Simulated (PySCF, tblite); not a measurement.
# C₂₀H₁₂: electronic excitations, NMR shifts

What do calculations give for the electronic excitations, NMR shifts of C₂₀H₁₂ (`c1cc2cccc3c4cccc5cccc(c(c1)c23)c54`)?

Programs: tblite 0.8.0 and PySCF 2.14.0, with routines of our own; each step states its level. All values are computed. Atoms count from 0.

**Experimental background.**

Perylene, C₂₀H₁₂: the free molecule in the gas phase

Photoelectron spectroscopy with 14 eV photons on an effusive beam gives the two fastest electron bands of the ground state at kinetic energies of 7.0 and 5.1 eV [1]. Subtraction from the photon energy puts the binding energies at 7.0 and 8.9 eV. The first agrees with the vertical ionisation energy of 7 eV quoted from earlier work [1].

Time-resolved photoelectron spectroscopy, 300 fs after a 400 nm pump, shows new bands at kinetic energies of 8.2 and 10.1 eV in the difference spectrum, attributed to ionisation of S₁ into D₀ and D₁ respectively [1]. The energies point to the reverse order, since the faster electrons must leave the ion in its lower state, D₀.

Electronic spectroscopy places the S₁ (¹B₃u) ← S₀ (¹Ag) 0–0 transition at 24067.4 cm⁻¹, a value quoted from earlier work [2]. This is a difference between vibrational ground levels, so a vertical excitation energy computed at the ground-state geometry should lie above it.

IR-UV ion dip spectroscopy of molecules cooled in an argon jet gives the CH-stretch region. The strongest band, at 3063.8 cm⁻¹, belongs to a close group; a broad structure higher up appears to hold three overlapping bands, the middle one at 3095.9 cm⁻¹, and a weak, sharp band lies at 3118 cm⁻¹ [2]. Anharmonicity lowers CH-stretch fundamentals by roughly 4% from their harmonic frequencies.

Sources

[1] "Femtosecond photoelectron and photoion spectrometer with vacuum ultraviolet probe pulses" (2014, arXiv:1404.3039)
[2] "High-resolution IR absorption spectroscopy of polycyclic aromatic hydrocarbons in the 3 {\mu}m region: Role of periphery" (2016, arXiv:1609.09325)

The runs below aren't set against these values.

### 1 The starting structure

32 atoms, charge 0, multiplicity 1; geometry from: force field, distance geometry or constructed start.

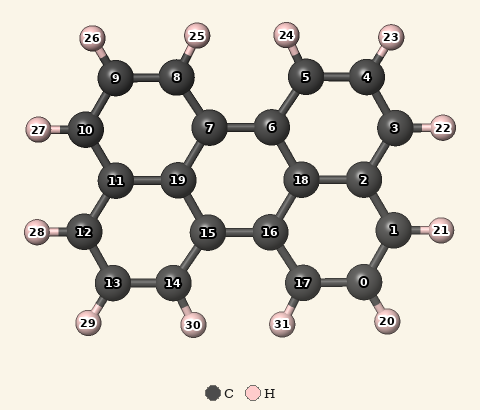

The starting geometry (carbon dark grey, hydrogen pink).

### 2 Geometry optimisation with GFN2-xTB

Job settings and geometry (Å):

```
{"job": {"kind": "relax", "xc": "GFN2-xTB", "basis": "xTB"}, "charge": 0, "multiplicity": 1}
C      3.291100    -1.788700    -0.341500
C      3.719200    -0.498900    -0.078200
C      2.804300     0.520500     0.147900
C      3.272800     1.812500     0.409300
C      2.384900     2.845000     0.639900
C      1.011600     2.601500     0.587000
C      0.473500     1.319500     0.318200
C     -0.931000     1.057500     0.272400
C     -1.917100     2.051900     0.483600
C     -3.289000     1.786000     0.433900
C     -3.724500     0.500300     0.161500
C     -2.801600    -0.524800    -0.054700
C     -3.276900    -1.807400    -0.318200
C     -2.383600    -2.846700    -0.546800
C     -1.017200    -2.596900    -0.497200
C     -0.475300    -1.317200    -0.222900
C      0.934800    -1.053000    -0.177600
C      1.918700    -2.057400    -0.392700
C      1.393700     0.262200     0.098900
C     -1.391500    -0.259500    -0.001400
H      4.002300    -2.580500    -0.508300
H      4.790900    -0.305300    -0.034000
H      4.344500     2.017000     0.461600
H      2.750600     3.842300     0.844000
H      0.371200     3.459600     0.772300
H     -1.647500     3.080300     0.701400
H     -4.003900     2.586500     0.601500
H     -4.792400     0.307300     0.127400
H     -4.340500    -2.012100    -0.364700
H     -2.753600    -3.846200    -0.749800
H     -0.367100    -3.456400    -0.680200
H      1.639500    -3.080000    -0.606400
```

On the command line:

```sh
$ OMP_NUM_THREADS=1 python large_run.py task.json out
```

This one command runs all jobs of the session in turn.

What it wrote:

```text
step      E/eV     max force
  0   -1332.27498    1.827
  1   -1332.42569    0.515
  2   -1332.44401    0.205
  3   -1332.45088    0.181
  4   -1332.45776    0.174
  5   -1332.46885    0.218
  6   -1332.47591    0.156
  7   -1332.47904    0.073
  8   -1332.48043    0.052
  9   -1332.48143    0.052
 10   -1332.48223    0.052
 11   -1332.48285    0.042
 12   -1332.48331    0.038
 13   -1332.48366    0.031
 14   -1332.48387    0.025
 15   -1332.48398    0.018
```

Hardware: 1 thread of Arm Neoverse V2, shared host.

Step by step:

| step | energy from step 0 (eV) | largest force (eV/Å) |
| --- | --- | --- |
| 0 | 0.0000 | 1.8264 |
| 1 | -0.1507 | 0.5146 |
| 2 | -0.1690 | 0.2055 |
| 3 | -0.1759 | 0.1813 |
| 4 | -0.1828 | 0.1735 |
| 5 | -0.1939 | 0.2179 |
| 6 | -0.2009 | 0.1566 |
| 7 | -0.2041 | 0.0727 |
| 8 | -0.2055 | 0.0528 |
| 9 | -0.2065 | 0.0524 |
| 10 | -0.2073 | 0.0522 |
| 11 | -0.2079 | 0.0425 |
| 12 | -0.2083 | 0.0378 |
| 13 | -0.2087 | 0.0312 |
| 14 | -0.2089 | 0.0248 |
| 15 | -0.2090 | 0.0171 |

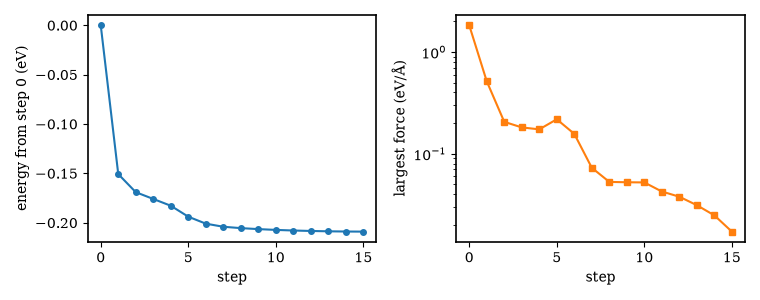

Energy and largest force along the relaxation.

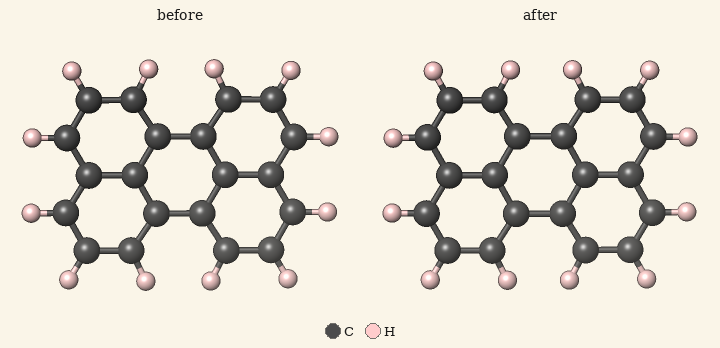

Before and after, at one scale.

Close pairs (by a distance rule), those that changed most:

| bond | before (Å) | after (Å) | change (Å) |
| --- | --- | --- | --- |
| C16–C17 | 1.422 | 1.385 | -0.038 |
| C14–C15 | 1.417 | 1.385 | -0.032 |
| C7–C8 | 1.416 | 1.385 | -0.031 |
| C5–C6 | 1.416 | 1.385 | -0.031 |
| C6–C7 | 1.429 | 1.459 | +0.029 |
| C15–C16 | 1.435 | 1.459 | +0.023 |
| C12–C13 | 1.389 | 1.367 | -0.023 |
| C1–C2 | 1.388 | 1.408 | +0.020 |

The end geometry stands in the next job.

### 3 Electronic excitations: TDA CAM-B3LYP/6-31G*

Job settings and geometry (Å):

```
{"job": {"kind": "uv", "basis": "6-31G*", "grid": 1, "kgrid": 0, "vcut": 1.5, "nstates": 6, "ntriplets": 2, "tda": true, "delta": ["ip_vertical"], "pop": true, "xc": "CAM-B3LYP"}, "charge": 0, "multiplicity": 1}
C      3.260606    -1.787786    -0.341346
C      3.708493    -0.523699    -0.076986
C      2.792486     0.522732     0.145957
C      3.251786     1.825745     0.419773
C      2.360859     2.839710     0.635266
C      0.989414     2.590330     0.587277
C      0.483846     1.328290     0.323808
C     -0.949180     1.060118     0.271888
C     -1.892699     2.051223     0.484348
C     -3.261415     1.788848     0.433226
C     -3.708993     0.524859     0.168727
C     -2.792985    -0.521716    -0.053220
C     -3.251976    -1.824920    -0.325935
C     -2.361249    -2.838801    -0.542106
C     -0.990040    -2.588739    -0.494658
C     -0.484607    -1.326837    -0.230800
C      0.948443    -1.058976    -0.178453
C      1.891805    -2.050228    -0.390870
C      1.396422     0.261953     0.096941
C     -1.397109    -0.260755    -0.003258
H      3.960276    -2.593365    -0.512495
H      4.765338    -0.304274    -0.035261
H      4.316822     2.003513     0.453696
H      2.708869     3.841232     0.844737
H      0.324963     3.420967     0.763377
H     -1.586677     3.063084     0.696011
H     -3.960963     2.594622     0.604288
H     -4.765867     0.306117     0.125930
H     -4.316764    -2.002614    -0.359949
H     -2.709187    -3.840378    -0.750964
H     -0.325375    -3.418972    -0.670791
H      1.585526    -3.062319    -0.601674
```

With the program's defaults for keys left out, this is: TDA CAM-B3LYP/6-31G*, vertical, gas phase, core orbitals frozen in the response, virtual orbitals cut by energy.

What it wrote:

```text
start: PBE on a coarse grid of 27500 points
cycle   1  E = -768.4677763941  dE =  3.524e+00  |g| = 7.553e-01  |ddm| = 7.672e+00
cycle   2  E = -768.3992443081  dE =  6.853e-02  |g| = 9.165e-01  |ddm| = 2.373e+00
cycle   3  E = -768.6241456527  dE = -2.249e-01  |g| = 2.231e-01  |ddm| = 1.467e+00
cycle   4  E = -768.6346804340  dE = -1.053e-02  |g| = 1.091e-01  |ddm| = 3.882e-01
cycle   5  E = -768.6382952499  dE = -3.615e-03  |g| = 2.077e-02  |ddm| = 1.747e-01
cycle   6  E = -768.6383912901  dE = -9.604e-05  |g| = 8.436e-03  |ddm| = 3.116e-02
final grid: 121052 points
cycle   7  E = -768.9359411330  dE = -1.199e-02  |g| = 3.109e-02  |ddm| = 6.008e-01
cycle   8  E = -768.9364674001  dE = -5.263e-04  |g| = 1.532e-02  |ddm| = 1.094e-01
cycle   9  E = -768.9365401555  dE = -7.276e-05  |g| = 8.795e-03  |ddm| = 3.049e-02
cycle  10  E = -768.9365699615  dE = -2.981e-05  |g| = 3.840e-03  |ddm| = 1.629e-02
cycle  11  E = -768.9365761058  dE = -6.144e-06  |g| = 1.185e-03  |ddm| = 5.808e-03
cycle  12  E = -768.9365734372  dE =  2.669e-06  |g| = 5.749e-04  |ddm| = 2.771e-03
cycle  13  E = -768.9365742013  dE = -7.641e-07  |g| = 2.086e-04  |ddm| = 1.450e-03
cycle  14  E = -768.9365753478  dE = -1.146e-06  |g| = 7.184e-05  |ddm| = 4.465e-04
converged SCF energy = -768.9365753478
Vertical ionisation energy (delta-SCF) = 6.5234 eV   <S^2> = 0.809

Static polarisability (au): isotropic 212.936, principal 57.526 257.300 323.983

Singlet excitations
state   eV       nm        f      main configurations
  1   3.4510    359.3   0.66587   H->L 0.95
  2   4.1533    298.5   0.00000   H->L+1 0.58, H-1->L 0.32
  3   4.4660    277.6   0.00367   H-2->L 0.51, H->L+4 0.39
  4   4.5802    270.7   0.00000   H->L+2 0.48, H-1->L 0.23, H-4->L 0.20
  5   4.9201    252.0   0.00000   H-4->L 0.51, H->L+2 0.39
  6   5.1796    239.4   0.00000   H-3->L 0.51, H->L+3 0.45

Triplet excitations (Tamm-Dancoff, eV): 1.8961 3.3572
```

Wall time 90 s (1 thread of Arm Neoverse V2, shared host); peak memory 0.64 GiB.

The orbitals next to the gap, with their largest atomic shares:

| orbital | eV | atoms |
| --- | --- | --- |
| HOMO−4 | -8.28 | C19 10 %, C18 10 %, C3 7 % |
| HOMO−3 | -8.25 | C7 9 %, C16 9 %, C1 9 % |
| HOMO−2 | -8.11 | C11 9 %, C2 9 %, C19 9 % |
| HOMO−1 | -7.97 | C18 10 %, C19 10 %, C2 9 % |
| HOMO | -6.05 | C1 9 %, C3 9 %, C10 9 % |
| LUMO | -0.83 | C10 9 %, C3 9 %, C1 9 % |
| LUMO+1 | 0.88 | C2 9 %, C11 9 %, C18 8 % |
| LUMO+2 | 1.23 | C18 10 %, C19 10 %, C16 7 % |
| LUMO+3 | 1.43 | C6 8 %, C7 8 %, C15 8 % |

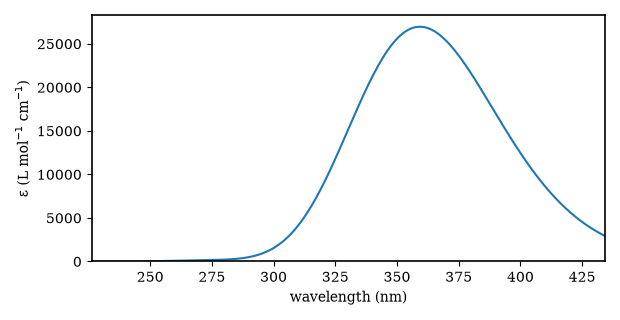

Absorption spectrum: each of the 6 states is a Gaussian band of 0.4 eV half-width at 1/e. Beyond the last state computed it falls off for lack of states.

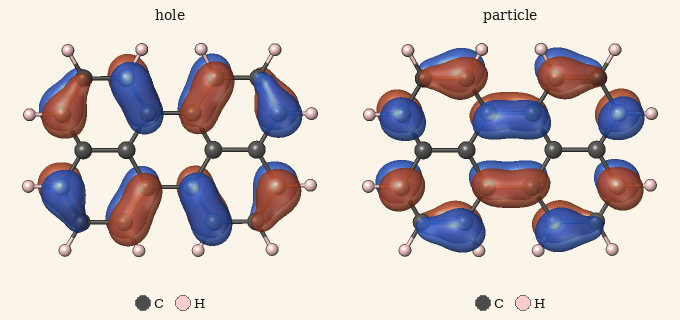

Leading natural transition orbitals of singlet state 1: the electron leaves the hole (left) for the particle orbital (right).

Further results of this job:

| property | computed |
| --- | --- |
| dipole moment (D) | 0.00 |
| polarisability (Å³) | 31.55 |
| HOMO–LUMO gap (eV) | 5.22 |
| −ε(HOMO) (eV) | 6.05 |

Orbitals, density, ELF and potential are computed afterwards from the orbital file.

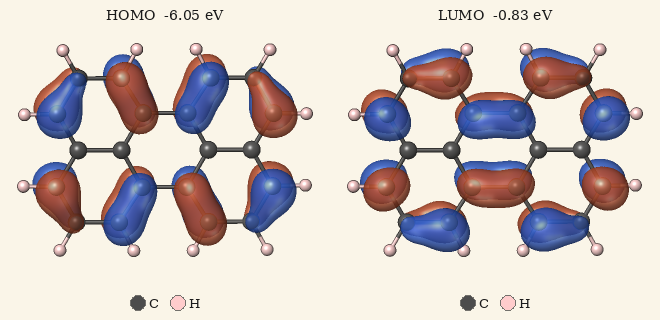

CAM-B3LYP/6-31G* orbitals near the gap, drawn at the value that encloses 70 % of each; the two colours are the two signs.

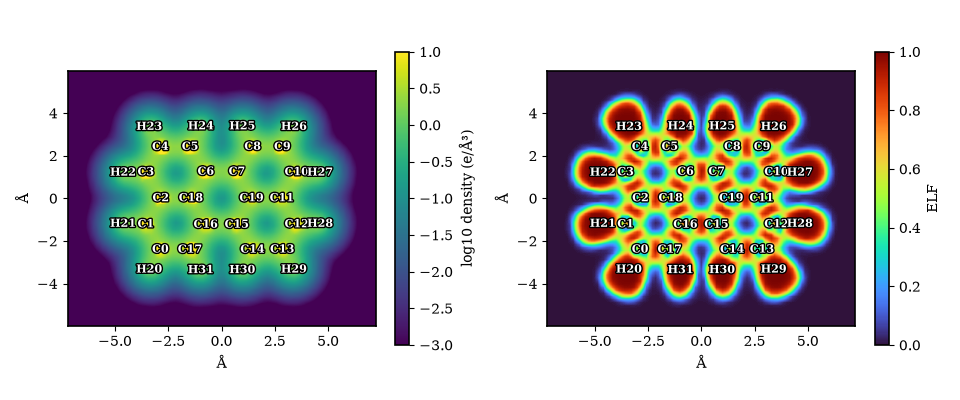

Density (left) and ELF (right) in a plane through or near 32 of the atoms.

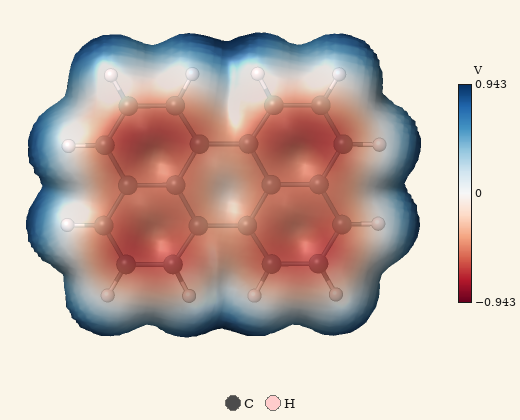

The potential that a unit positive charge feels on the 0.002 e/bohr³ surface, from -0.66 V near C9 to 0.94 V near H31.

### 4 NMR shifts: GIAO KT3/pcSseg-1

Settings changed since step 3:

```diff
@@ -1,2 +1,2 @@
-{"job": {"kind": "uv", "basis": "6-31G*", "grid": 1, "kgrid": 0, "vcut": 1.5, "nstates": 6, "ntriplets": 2, "tda": true, "delta": ["ip_vertical"], "pop": true, "xc": "CAM-B3LYP"}, "charge": 0, "multiplicity": 1}
+{"job": {"kind": "nmr", "xc": "KT3", "basis": "pcSseg-1", "pop": false}, "charge": 0, "multiplicity": 1}
 C      3.260606    -1.787786    -0.341346
```

With the program's defaults for keys left out, this is: GIAO KT3/pcSseg-1 NMR shielding, non-relativistic, gas phase.

What it wrote:

```text
start: PBE on a coarse grid of 27500 points
cycle   1  E = -768.0154242383  dE =  3.504e+00  |g| = 7.398e-01  |ddm| = 8.735e+00
cycle   2  E = -767.9347904163  dE =  8.063e-02  |g| = 9.312e-01  |ddm| = 3.854e+00
cycle   3  E = -768.1650683668  dE = -2.303e-01  |g| = 1.932e-01  |ddm| = 2.368e+00
cycle   4  E = -768.1714410604  dE = -6.373e-03  |g| = 1.135e-01  |ddm| = 3.502e-01
cycle   5  E = -768.1752931576  dE = -3.852e-03  |g| = 1.985e-02  |ddm| = 2.406e-01
cycle   6  E = -768.1753781434  dE = -8.499e-05  |g| = 8.466e-03  |ddm| = 2.980e-02
final grid: 256979 points
cycle   7  E = -782.1512557853  dE = -4.626e-02  |g| = 2.433e-02  |ddm| = 2.157e+00
cycle   8  E = -782.1512082456  dE =  4.754e-05  |g| = 2.819e-02  |ddm| = 1.123e-01
cycle   9  E = -782.1513719915  dE = -1.637e-04  |g| = 1.186e-02  |ddm| = 4.941e-02
cycle  10  E = -782.1513962417  dE = -2.425e-05  |g| = 7.966e-03  |ddm| = 2.302e-02
cycle  11  E = -782.1514141266  dE = -1.788e-05  |g| = 9.576e-04  |ddm| = 1.110e-02
cycle  12  E = -782.1514138686  dE =  2.579e-07  |g| = 7.592e-04  |ddm| = 2.357e-03
cycle  13  E = -782.1514141172  dE = -2.486e-07  |g| = 1.198e-04  |ddm| = 1.197e-03
cycle  14  E = -782.1514121726  dE =  1.945e-06  |g| = 4.439e-05  |ddm| = 8.238e-04
converged SCF energy = -782.1514121726

GIAO shielding tensors (ppm)
atom      isotropic    diamagn.    paramagn.     s11        s22        s33       span
  0 C       64.197     252.726    -188.529    -34.015     57.051    169.555    203.570
  1 C       62.174     246.891    -184.717    -25.347     58.006    153.863    179.210
  2 C       57.335     250.892    -193.557     -7.120     -3.224    182.350    189.470
  3 C       62.182     246.856    -184.674    -25.339     58.001    153.883    179.222
  4 C       64.171     252.806    -188.635    -34.020     57.038    169.496    203.515
  5 C       71.200     244.979    -173.779    -17.833     58.728    172.704    190.537
  6 C       60.174     247.675    -187.501    -16.807     30.168    167.161    183.968
  7 C       60.199     247.971    -187.772    -16.775     30.199    167.175    183.950
  8 C       71.207     245.131    -173.924    -17.849     58.748    172.723    190.572
  9 C       64.202     252.749    -188.547    -34.025     57.086    169.544    203.569
 10 C       62.205     246.845    -184.640    -25.295     58.007    153.903    179.197
 11 C       57.378     250.889    -193.511     -7.051     -3.191    182.376    189.427
 12 C       62.214     246.884    -184.670    -25.300     57.997    153.944    179.244
 13 C       64.198     252.816    -188.618    -34.014     57.082    169.525    203.539
 14 C       71.221     245.086    -173.865    -17.806     58.719    172.751    190.557
 15 C       60.197     247.706    -187.509    -16.787     30.195    167.183    183.971
 16 C       60.188     248.017    -187.829    -16.773     30.168    167.169    183.942
 17 C       71.218     245.214    -173.997    -17.820     58.761    172.713    190.534
 18 C       64.238     244.900    -180.662      4.788      5.391    182.535    177.746
 19 C       64.268     244.900    -180.632      4.805      5.422    182.577    177.772
 20 H       24.309      28.728      -4.419     20.178     25.766     26.983      6.804
 21 H       24.318      31.844      -7.526     19.989     25.068     27.898      7.909
 22 H       24.317      31.843      -7.526     19.988     25.069     27.893      7.905
 23 H       24.308      28.707      -4.399     20.173     25.767     26.984      6.810
 24 H       23.580      37.700     -14.120     17.047     24.538     29.155     12.108
 25 H       23.581      37.707     -14.127     17.047     24.536     29.159     12.111
 26 H       24.309      28.705      -4.396     20.177     25.766     26.983      6.806
 27 H       24.321      31.833      -7.512     19.989     25.075     27.899      7.910
 28 H       24.322      31.864      -7.543     19.991     25.074     27.900      7.909
 29 H       24.308      28.752      -4.443     20.177     25.765     26.983      6.806
 30 H       23.582      37.716     -14.134     17.045     24.541     29.162     12.117
 31 H       23.578      37.707     -14.129     17.041     24.536     29.156     12.115
```

It took 38 s on 1 thread of Arm Neoverse V2, shared host; peak memory 0.64 GiB.

The references, computed at this level on geometries of the same kind, shield at (ppm): 1H TMS 31.76, 13C TMS 184.7. Their shielding less the atom's gives the shift. The references are single molecules in the gas phase. Atoms listed in one row are averaged.

| atoms | environment | σ (ppm) | δ (ppm) |
| --- | --- | --- | --- |
| C2, C11 | ring-fusion aromatic carbon | 57.4 | 127.4 |
| C6, C7, C15, C16 | ring-fusion aromatic carbon | 60.2 | 124.5 |
| C1, C3, C10, C12 | aromatic CH | 62.2 | 122.5 |
| C0, C4, C9, C13 | aromatic CH | 64.2 | 120.5 |
| C18, C19 | ring-fusion aromatic carbon | 64.3 | 120.5 |
| C5, C8, C14, C17 | aromatic CH | 71.2 | 113.5 |
| H24, H25, H30, H31 | hydrogen on an aromatic CH | 23.58 | 8.18 |
| H20, H23, H26, H29 | hydrogen on an aromatic CH | 24.31 | 7.45 |
| H21, H22, H27, H28 | hydrogen on an aromatic CH | 24.32 | 7.44 |

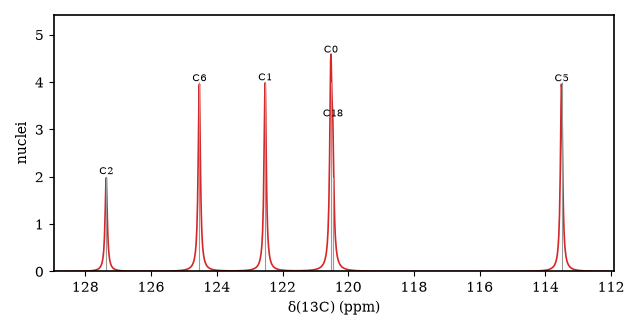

13C lines at the computed shifts, without couplings. Lines are broadened to a width of 0.08 ppm (Lorentzian).

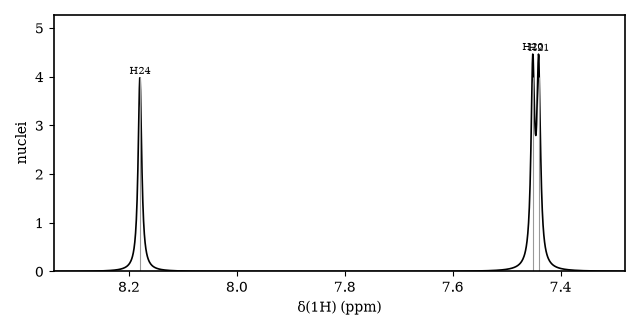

1H lines at the computed shifts, without couplings. Lines are broadened to a width of 0.01 ppm (Lorentzian).

Ring of atoms C0, C1, C2, C16, C17, C18: NICS(0) -5.7, NICS(1) -8.8, NICS(1)zz -19.7 ppm (means of both faces).

Ring of atoms C6, C7, C15, C16, C18, C19: NICS(0) 7.6, NICS(1) 1.8, NICS(1)zz 13.4 ppm (means of both faces).

### 5 Summary of results

| quantity | value |
| --- | --- |
| lowest singlet (CAM-B3LYP/6-31G*) | 3.45 eV (359 nm), f = 0.666 |
| lowest triplet | 1.90 eV |
| surface potential, least and greatest | -0.66 V and 0.94 V |
| 13C shifts against TMS (KT3/pcSseg-1, means over atoms taken as alike) | 127.4, 124.5, 122.5, 120.5, 120.5, 113.5 ppm |
| 1H shifts against TMS (KT3/pcSseg-1, means over atoms taken as alike) | 8.18, 7.45, 7.44 ppm |

The first singlet state (HOMO→LUMO 0.95) lies at 3.45 eV and is bright. The lowest triplet lies 1.55 eV below the lowest singlet. At KT3/pcSseg-1: The largest span, 204 ppm, is at C0, C4, C9, C13, where the paramagnetic term is -189 ppm. NICS(1)zz of -20 ppm above the planar ring from C0 marks a diatropic (aromatic) ring current.
